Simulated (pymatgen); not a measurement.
# X-ray and neutron powder patterns of Bi₂S₂O

Bi₂S₂O in the tetragonal space group P4/nmm; a = 3.954 Å and c = 14.051 Å (computed by DFT). The two patterns below are simulations from the same structure, for Cu Kα radiation (1.5418 Å) and neutrons of 1.594 Å (without magnetic scattering). The axis d doesn’t depend on the wavelength, so lines of the same planes stand at the same place.

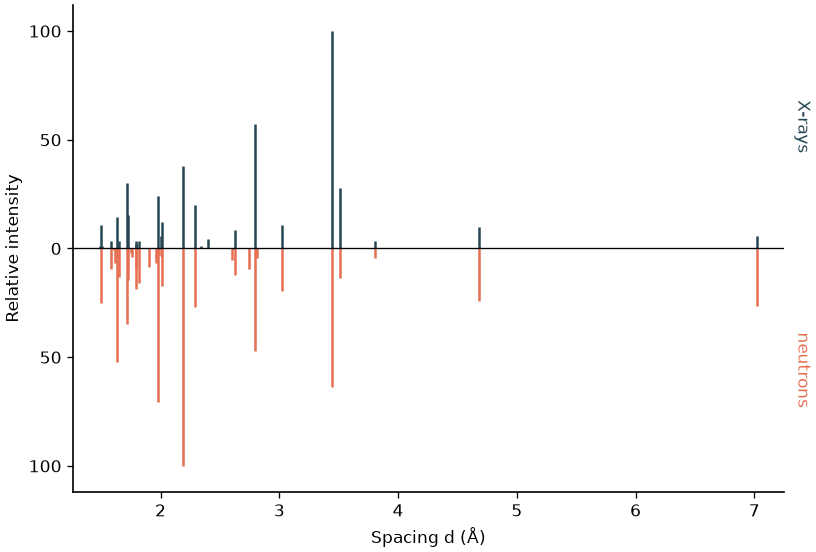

In the range that both cover, (102) (d = 3.446 Å) is the strongest line with X-rays and (114) (d = 2.188 Å) with neutrons. (114) goes from 38 % with X-rays to 100 % with neutrons. (102) goes from 100 % with X-rays to 64 % with neutrons. X-rays scatter from electrons, so Bi with 83 of them outweighs O with 8, and the atoms' scattering falls off towards small d. Neutrons scatter from nuclei, without such a fall-off, and with scattering lengths that have nothing to do with the number of electrons: 8.5 fm for Bi, 2.8 fm for S and 5.8 fm for O. Both patterns are scaled to their strongest line in the range shown; lines under about 1 % are missing.

What the underlying runs cost (pymatgen, Bi2S2O), all on 1 thread of Arm Neoverse V2, shared host:

| run | wall time |
| --- | --- |
| X-ray powder pattern | 1.3 s |
| neutron powder pattern | 1.3 s |
